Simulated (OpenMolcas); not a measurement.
# Run report: Cr³⁺, multiconfigurational calculation

- system: Cr³⁺, among 6 point charges of −2.2 e at 2.2 Å, octahedron (Oh), whose field is part of the energies.
- method: state-averaged CASSCF, active space 3 electrons in the shell 3d, basis ANO-RCC-VDZP, DKH2 scalar Hamiltonian, spin-orbit coupling by RASSI with atomic mean-field integrals (OpenMolcas)

## Input
```
&GATEWAY
Coord
1

Cr 0.0 0.0 0.0
Basis=ANO-RCC-VDZP
Group=XYZ
NoMove
AngMom=0.0 0.0 0.0
AMFI
XField
3 Angstrom 0
2.200000 0.000000 0.000000 -2.200000
0.000000 2.200000 0.000000 -2.200000
0.000000 0.000000 2.200000 -2.200000
&SEWARD
&RASSCF
FileOrb=start.orb
Symmetry=1
Spin=4
nActEl=3 0 0
Inactive=3 6
Ras2=5 0
CIRoot=10 10 1
SDav=10
CIMx=300
Iter=120 100
PrWF=0.3
OrbListing=Nothing
MaxOrb=0
>>> COPY $Project.JobIph JOB001
&RASSCF
FileOrb=start.orb
Symmetry=1
Spin=2
nActEl=3 0 0
Inactive=3 6
Ras2=5 0
CIRoot=40 40 1
SDav=40
CIMx=300
Iter=120 100
PrWF=0.3
OrbListing=Nothing
MaxOrb=0
>>> COPY $Project.JobIph JOB002
&RASSI
NrOfJobIphs=2 10 40
1 2 3 4 5 6 7 8 9 10
1 2 3 4 5 6 7 8 9 10 11 12 13 14 15 16 17 18 19 20 21 22 23 24 25 26 27
28 29 30 31 32 33 34 35 36 37 38 39 40
IphNames
JOB001
JOB002
EJob
SpinOrbit
DIPRint=1.0
SOCoupling=1000.0
Subsets=2
Property=9
'ANGMOM' 1 'ANGMOM' 2 'ANGMOM' 3 'MLTPL  1' 1 'MLTPL  1' 2 'MLTPL  1' 3
'AMFI' 1 'AMFI' 2 'AMFI' 3
SOProperty=3
'ANGMOM' 1 'ANGMOM' 2 'ANGMOM' 3
```

The file start.orb holds starting orbitals from an earlier step. A driver script formed the levels outside the program, from RASSI's spin-orbit matrix and the active-space energies, averaged over the components of each term or state.

Hardware: 1 CPU thread, shared host.

## Log (extracts)
```
--- SEWARD ---
Basis set label: CR.ANO-RCC...5S4P2D1F.

      Electronic valence basis set:
      ------------------
      Associated Effective Charge  24.000000 au
      Associated Actual Charge     24.000000 au
      Nuclear Model: Point charge

      Shell  nPrim  nBasis  Cartesian Spherical Contaminant
         s      21       5        X
         p      15       4        X
         d      10       2                 X
         f       6       1                 X
                  Relativistic Douglas-Kroll-Hess integrals:
                    - DKH order of Hamiltonian: 2
                    - DKH order of Properties : 0
                  Atomic mean-field integrals
--- RASSCF ---
Wave function specifications:
      -----------------------------

      Number of closed shell electrons          18
      Number of electrons in active shells       3
      Max number of holes in RAS1 space          0
      Max nr of electrons in RAS3 space          0
      Number of inactive orbitals                9
      Number of active orbitals                  5
      Number of secondary orbitals              20
      Spin quantum number                      1.5
      State symmetry                             1
Orbital specifications:
      -----------------------

      Symmetry species                           1   2
                                                ag  au
      Frozen orbitals                            0   0
      Inactive orbitals                          3   6
      Active orbitals                            5   0
      RAS1 orbitals                              0   0
      RAS2 orbitals                              5   0
      RAS3 orbitals                              0   0
      Secondary orbitals                         7  13
      Deleted orbitals                           0   0
      Number of basis functions                 15  19
      Number of CSFs                            10
      Number of root(s) required                10
      Iter CI   SX   CI       RASSCF       Energy    max ROT     max BLB   max BLB  Level Ln srch  Step   QN
          iter iter root      energy       change     param      element    value   shift minimum  type update
 Nr of preliminary CI iterations:   1
      Total energies have been shifted. Add                -1000.00 au
        1   1    6    0   -57.01575084    0.00E+00  -2.28E-01*   5  11 2 -3.80E-01*  0.07   0.00    SX    NO
        2   1    6    0   -57.24050706   -2.25E-01*  4.94E-02    6  12 2  2.13E-01*  0.36   0.00    SX    NO
        3   1    5    0   -57.26082112   -2.03E-02* -2.27E-02    5  11 2 -4.22E-02*  0.26   0.00    SX    NO
        4   1    5    0   -57.26271501   -1.89E-03*  7.17E-03    6  12 2  2.18E-02*  0.29   0.00    SX    NO
        5   1    5    0   -57.26298441   -2.69E-04* -2.14E-03    6  12 2 -6.88E-03*  0.28   0.73    QN   YES
        6   1    4    0   -57.26302557   -4.12E-05* -7.22E-05    3  10 1  1.35E-04*  0.28   1.01    QN   YES
        7   1    3    0   -57.26302560   -3.68E-08* -1.65E-05    3  10 1  4.09E-05   0.28   1.25    QN   YES
        8   1    3    0   -57.26302561   -1.80E-09   3.46E-07    6   9 2 -9.46E-07   0.28   1.01    QN   YES
      Convergence after  8 iterations
        9   1    3    0   -57.26302561   -2.96E-12   3.46E-07    6   9 2 -1.27E-07   0.28   1.01    QN   YES
      Natural orbitals and occupation numbers for root  1
      sym 1:   1.000000   1.000000  -0.000000   1.000000  -0.000000
      Natural orbitals and occupation numbers for root  2
      sym 1:   1.000000   0.748494   0.748494   0.251506   0.251506
      Natural orbitals and occupation numbers for root  3
      sym 1:   1.000000   0.277021   0.722979   0.722979   0.277021
::    RASSCF root number  1 Total energy:  -1057.30596548
::    RASSCF root number  2 Total energy:  -1057.29011812
::    RASSCF root number  3 Total energy:  -1057.29011812
::    RASSCF root number  4 Total energy:  -1057.29011812
::    RASSCF root number  5 Total energy:  -1057.27767640
::    RASSCF root number  6 Total energy:  -1057.27767640
::    RASSCF root number  7 Total energy:  -1057.27767640
::    RASSCF root number  8 Total energy:  -1057.20696901
::    RASSCF root number  9 Total energy:  -1057.20696901
::    RASSCF root number 10 Total energy:  -1057.20696901
--- RASSCF ---
Wave function specifications:
      -----------------------------

      Number of closed shell electrons          18
      Number of electrons in active shells       3
      Max number of holes in RAS1 space          0
      Max nr of electrons in RAS3 space          0
      Number of inactive orbitals                9
      Number of active orbitals                  5
      Number of secondary orbitals              20
      Spin quantum number                      0.5
      State symmetry                             1
Orbital specifications:
      -----------------------

      Symmetry species                           1   2
                                                ag  au
      Frozen orbitals                            0   0
      Inactive orbitals                          3   6
      Active orbitals                            5   0
      RAS1 orbitals                              0   0
      RAS2 orbitals                              5   0
      RAS3 orbitals                              0   0
      Secondary orbitals                         7  13
      Deleted orbitals                           0   0
      Number of basis functions                 15  19
      Number of CSFs                            40
      Number of root(s) required                40
      Iter CI   SX   CI       RASSCF       Energy    max ROT     max BLB   max BLB  Level Ln srch  Step   QN
          iter iter root      energy       change     param      element    value   shift minimum  type update
 Nr of preliminary CI iterations:   1
      Total energies have been shifted. Add                -1000.00 au
        1   1    3    0   -57.14751459    0.00E+00  -1.42E-02    8  15 1 -1.27E-02*  0.28   0.00    SX    NO
        2   1    5    0   -57.14852795   -1.01E-03* -1.59E-03    5  10 2 -1.42E-02*  0.26   0.00    SX    NO
        3   1    5    0   -57.14861391   -8.60E-05*  1.40E-03    5  10 2  2.52E-03*  0.26   0.00    SX    NO
        4   1    4    0   -57.14862392   -1.00E-05*  3.76E-04    5  10 2 -1.60E-03*  0.26   0.00    SX    NO
        5   1    4    0   -57.14862527   -1.35E-06* -1.31E-04    5  10 2  4.86E-04*  0.26   0.73    QN   YES
        6   1    3    0   -57.14862550   -2.28E-07* -7.25E-06    3  10 1 -2.04E-05   0.26   1.01    QN   YES
        7   1    3    0   -57.14862550   -7.27E-10   1.49E-06    3  10 1 -5.34E-06   0.26   1.25    QN   YES
      Convergence after  7 iterations
        8   1    3    0   -57.14862550   -3.07E-11   1.49E-06    5   7 2  5.47E-08   0.26   1.25    QN   YES
      Natural orbitals and occupation numbers for root  1
      sym 1:   0.979268   0.910799   0.106908   0.873506   0.129520
      Natural orbitals and occupation numbers for root  2
      sym 1:   0.968876   0.931583   0.129520   0.863114   0.106908
      Natural orbitals and occupation numbers for root  3
      sym 1:   0.905784   0.889567   0.135364   0.265116   0.804169
::    RASSCF root number  1 Total energy:  -1057.21760112
::    RASSCF root number  2 Total energy:  -1057.21760112
::    RASSCF root number  3 Total energy:  -1057.21504437
::    RASSCF root number  4 Total energy:  -1057.21504437
::    RASSCF root number  5 Total energy:  -1057.21504437
::    RASSCF root number  6 Total energy:  -1057.21089308
::    RASSCF root number  7 Total energy:  -1057.20483542
::    RASSCF root number  8 Total energy:  -1057.20483542
::    RASSCF root number  9 Total energy:  -1057.20483542
::    RASSCF root number 10 Total energy:  -1057.18904411
::    RASSCF root number 11 Total energy:  -1057.18904411
::    RASSCF root number 12 Total energy:  -1057.18904411
::    RASSCF root number 13 Total energy:  -1057.18829087
::    RASSCF root number 14 Total energy:  -1057.18829087
::    RASSCF root number 15 Total energy:  -1057.18829087
::    RASSCF root number 16 Total energy:  -1057.18103987
::    RASSCF root number 17 Total energy:  -1057.18103987
::    RASSCF root number 18 Total energy:  -1057.17514089
::    RASSCF root number 19 Total energy:  -1057.17514089
::    RASSCF root number 20 Total energy:  -1057.17514089
::    RASSCF root number 21 Total energy:  -1057.17210985
::    RASSCF root number 22 Total energy:  -1057.17210985
::    RASSCF root number 23 Total energy:  -1057.17210985
::    RASSCF root number 24 Total energy:  -1057.16493339
::    RASSCF root number 25 Total energy:  -1057.16493339
::    RASSCF root number 26 Total energy:  -1057.16493339
::    RASSCF root number 27 Total energy:  -1057.15563109
::    RASSCF root number 28 Total energy:  -1057.15563109
::    RASSCF root number 29 Total energy:  -1057.10654323
::    RASSCF root number 30 Total energy:  -1057.10420987
--- RASSI ---
SPIN-FREE ENERGIES:
  (Shifted by EMIN (a.u.) =      -1057.3059654807)

 SF State       Relative EMIN(au)   Rel lowest level(eV)    D:o, cm**(-1)      L_eff

     1             0.0000000000        0.0000000000              0.0000         3.0
     2             0.0158473639        0.4312287410           3478.0944         3.0
     3             0.0158473639        0.4312287410           3478.0944         3.0
     4             0.0158473639        0.4312287410           3478.0944         3.0
     5             0.0282890817        0.7697851292           6208.7358         3.0
     6             0.0282890817        0.7697851292           6208.7358         3.0
     7             0.0282890817        0.7697851292           6208.7358         3.0
    11             0.0883643599        2.4045167284          19393.7353         4.0
    12             0.0883643599        2.4045167284          19393.7353         4.0
    13             0.0909211109        2.4740894656          19954.8773         4.1
    14             0.0909211109        2.4740894656          19954.8773         4.1
    15             0.0909211109        2.4740894656          19954.8773         4.1
    16             0.0950724037        2.5870518982          20865.9808         4.0
     8             0.0989964712        2.6938312140          21727.2140         1.0
     9             0.0989964712        2.6938312140          21727.2140         1.0
    10             0.0989964712        2.6938312140          21727.2140         1.0
    17             0.1011300597        2.7518891167          22195.4826         3.9
    18             0.1011300597        2.7518891167          22195.4826         3.9
    19             0.1011300597        2.7518891167          22195.4826         3.9
    20             0.1169213734        3.1815926512          25661.2753         3.8
    21             0.1169213734        3.1815926512          25661.2753         3.8
    22             0.1169213734        3.1815926512          25661.2753         3.8
    23             0.1176746074        3.2020891934          25826.5911         4.5
    24             0.1176746074        3.2020891934          25826.5911         4.5
    25             0.1176746074        3.2020891934          25826.5911         4.5
    26             0.1249256133        3.3993991151          27418.0029         4.1
    27             0.1249256133        3.3993991151          27418.0029         4.1
    28             0.1308245918        3.5599184979          28712.6791         3.9
    29             0.1308245918        3.5599184979          28712.6791         3.9
    30             0.1308245918        3.5599184979          28712.6791         3.9
    31             0.1338556278        3.6423971889          29377.9146         4.5
    32             0.1338556278        3.6423971889          29377.9146         4.5
    33             0.1338556278        3.6423971889          29377.9146         4.5
    34             0.1410320904        3.8376786848          30952.9660         3.0
    35             0.1410320904        3.8376786848          30952.9660         3.0
    36             0.1410320904        3.8376786848          30952.9660         3.0
    37             0.1503343894        4.0908071355          32994.5847         3.4
    38             0.1503343894        4.0908071355          32994.5847         3.4
    39             0.1994222459        5.4265557595          43768.1239         3.0
    40             0.2017556129        5.4900499102          44280.2388         3.0
Eigenvalues of complex Hamiltonian:
   -----------------------------------
  (Shifted by EMIN (a.u.) =      -1057.3059654807)

 SO State       Relative EMIN(au)   Rel lowest level(eV)    D:o, cm**(-1)     J-value

     1            -0.0002386797        0.0000000000              0.0000         2.6
     2            -0.0002386797        0.0000000000              0.0000         2.6
     3            -0.0002386797        0.0000000000              0.0000         2.6
     4            -0.0002386797        0.0000000000              0.0000         2.6
     5             0.0152190032        0.4206249796           3392.5693         2.5
     6             0.0152190032        0.4206249796           3392.5693         2.5
     7             0.0155815391        0.4304900859           3472.1367         2.6
     8             0.0155815391        0.4304900859           3472.1367         2.8
     9             0.0155815391        0.4304900859           3472.1367         2.7
    10             0.0155815391        0.4304900859           3472.1367         2.5
    11             0.0158888507        0.4388524601           3539.5838         2.9
    12             0.0158888507        0.4388524601           3539.5838         2.9
    13             0.0158888507        0.4388524601           3539.5838         2.6
    14             0.0158888507        0.4388524601           3539.5838         2.6
    15             0.0161163517        0.4450430764           3589.5145         2.9
    16             0.0161163517        0.4450430764           3589.5145         2.9
    17             0.0272952419        0.7492361778           6042.9973         2.3
    18             0.0272952419        0.7492361778           6042.9973         2.3
    19             0.0275208641        0.7553756681           6092.5156         2.6
    20             0.0275208641        0.7553756681           6092.5156         2.6
    21             0.0275208641        0.7553756681           6092.5156         2.5
    22             0.0275208641        0.7553756681           6092.5156         2.5
    23             0.0290574499        0.7971883000           6429.7573         2.8
    24             0.0290574499        0.7971883000           6429.7573         2.7
    25             0.0290574499        0.7971883000           6429.7573         3.6
    26             0.0290574499        0.7971883000           6429.7573         3.5
    27             0.0299474424        0.8214062278           6625.0880         3.5
    28             0.0299474424        0.8214062278           6625.0880         3.5
    29             0.0880437424        2.4022870885          19375.7521         2.8
    30             0.0880437424        2.4022870885          19375.7521         2.8
    31             0.0880437424        2.4022870885          19375.7521         3.3
    32             0.0880437424        2.4022870885          19375.7521         3.3
    33             0.0908542524        2.4787649606          19992.5877         3.0
    34             0.0908542524        2.4787649606          19992.5877         3.0
    35             0.0908542524        2.4787649606          19992.5877         4.0
    36             0.0908542524        2.4787649606          19992.5877         4.0
    37             0.0909425986        2.4811689822          20011.9774         3.0
    38             0.0909425986        2.4811689822          20011.9774         3.0
    39             0.0954877366        2.6048484880          21009.5199         3.5
    40             0.0954877366        2.6048484880          21009.5199         3.5
    41             0.0977842386        2.6673394929          21513.5439         0.5
Weights of the five most important spin-orbit-free states for each spin-orbit state.

 SO State  Total energy (au)           Spin-free states, spin, and weights
 -------------------------------------------------------------------------------------------------------
    1        -0.000239       1 1.5  0.9870    3 1.5  0.0061    4 1.5  0.0052    2 1.5  0.0013   17 0.5  0.0001
    2        -0.000239       1 1.5  0.9870    3 1.5  0.0051    4 1.5  0.0038    2 1.5  0.0037   17 0.5  0.0001
    3        -0.000239       1 1.5  0.9870    2 1.5  0.0070    4 1.5  0.0029    3 1.5  0.0027   19 0.5  0.0001
    4        -0.000239       1 1.5  0.9870    4 1.5  0.0050    2 1.5  0.0047    3 1.5  0.0029   18 0.5  0.0001
    5         0.015219       2 1.5  0.3319    3 1.5  0.3319    4 1.5  0.3319    5 1.5  0.0014    6 1.5  0.0014
    6         0.015219       2 1.5  0.3319    4 1.5  0.3319    3 1.5  0.3319    7 1.5  0.0014    5 1.5  0.0014
    7         0.015582       2 1.5  0.4603    4 1.5  0.3843    3 1.5  0.1247    1 1.5  0.0111    5 1.5  0.0087
    8         0.015582       2 1.5  0.3960    3 1.5  0.3227    4 1.5  0.2506    1 1.5  0.0111    7 1.5  0.0085
    9         0.015582       3 1.5  0.5098    4 1.5  0.2800    2 1.5  0.1795    1 1.5  0.0111    6 1.5  0.0075
   10         0.015582       4 1.5  0.3775    3 1.5  0.3352    2 1.5  0.2566    1 1.5  0.0111    5 1.5  0.0096
   11         0.015889       4 1.5  0.3892    3 1.5  0.2966    2 1.5  0.2961    7 1.5  0.0081    5 1.5  0.0041
   12         0.015889       4 1.5  0.3961    3 1.5  0.2944    2 1.5  0.2914    7 1.5  0.0068    6 1.5  0.0055
```

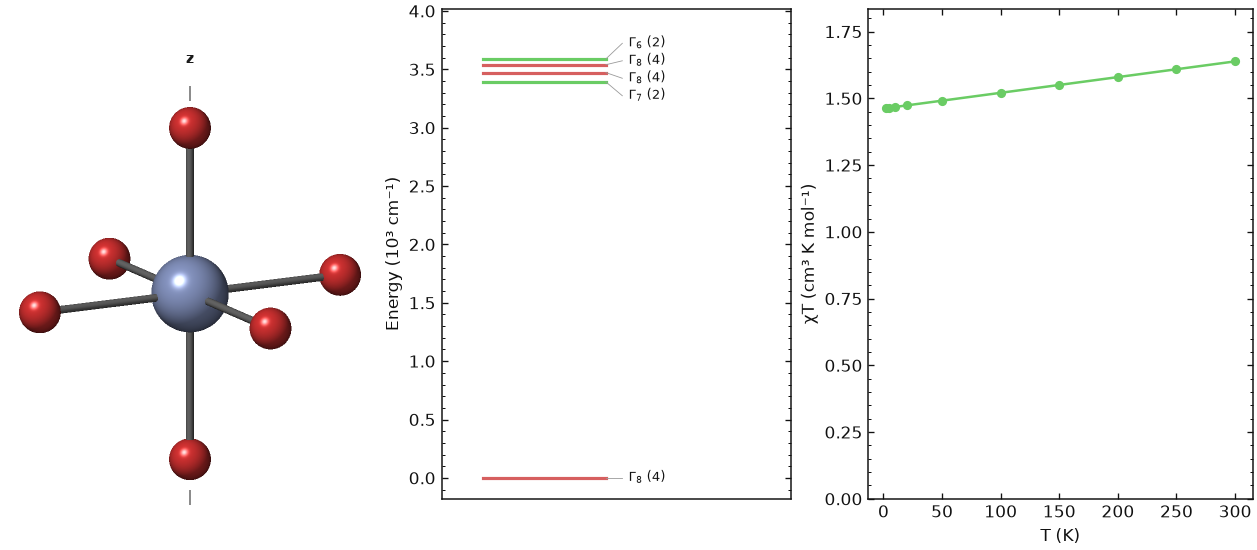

Figure 1. Cr³⁺ (3d³) among 6 point charges of −2.2 e at 2.2 Å, arranged as: octahedron (Oh), with its levels and susceptibility. Labels give the representation in O, Td, D4 or D3 as the site allows (double group for half-integer spin) where it could be assigned and, in brackets, the degeneracy; spin-free states, where drawn, share the zero of the spin-orbit levels. Powder susceptibility by Van Vleck's formula. The ground level is Γ₈, 4-fold degenerate, 100 % from states of spin multiplicity 4. The next level lies at 3,390 cm⁻¹ (Γ₇). χT is 1.46 cm³ K mol⁻¹ at 2 K and 1.64 at 300 K, an effective moment of 3.62 μB.

## Summary

- outcome: converged
- energy of the lowest spin-free term: −1057.30597 hartree
- energy of the lowest spin-orbit level: −1057.30620 hartree
- largest spread among components of a term: 0.0 cm⁻¹
- wall time: 7.6 s

## Remarks

Without dynamic correlation the splittings between terms come out too large, often by 20 to 50 %. Caveats: point charges lack covalency, field too small at true ligand charges.
